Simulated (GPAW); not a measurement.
# Energy loss in ZnO at growing momentum

Zincite (ZnO), space group P6₃mc (No. 186); a = 3.249 Å and c = 5.206 Å. GPAW computed the loss function with PBE in the random-phase approximation, with local fields, on 12 × 12 × 6 k-points and with Lorentzian lines of 0.30 eV full width. Each curve belongs to one momentum that the fast electron hands over, and is widened by a Gaussian of 0.8 eV, much as a spectrometer would do.

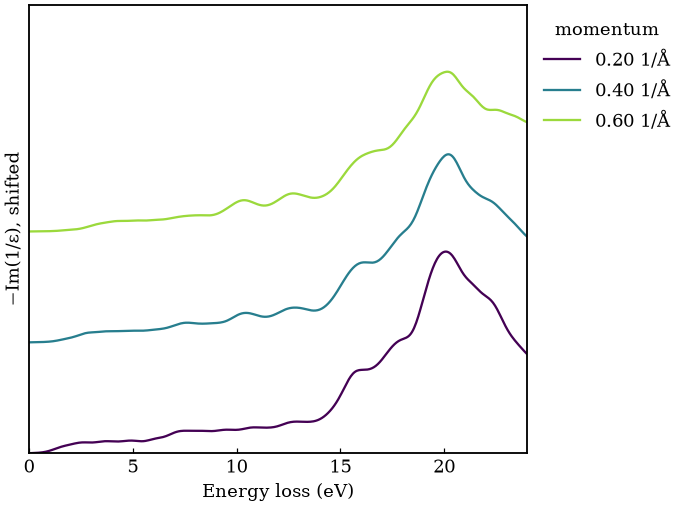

```
momentum (1/Å)  highest point (eV)  its height
          0.20                20.1        1.72
          0.40                20.2        1.60
          0.60                20.2        1.36
```

The highest point hardly moves, staying within 0.1 eV, while its height goes from 1.72 to 1.36. The momentum points along the main axis.

Small ripples in the curves can come from the mesh.

Wall times in the study that this comes from, which may hold more runs than are used here (GPAW, PBE, ZnO, 4 atoms, cutoff 400 eV), all on 1 thread of Arm Neoverse V2, shared host:

| run | k-mesh | local-field cutoff | wall time |
| --- | --- | --- | --- |
| SCF | 8×8×5 | – | 30 s |
| states at fixed density | 12×12×6 | – | 4 min |
| loss spectrum | 12×12×6 | 30 eV | 32 s |

Each time is that of one step. Some steps read the files of earlier runs, which need not all be listed here.
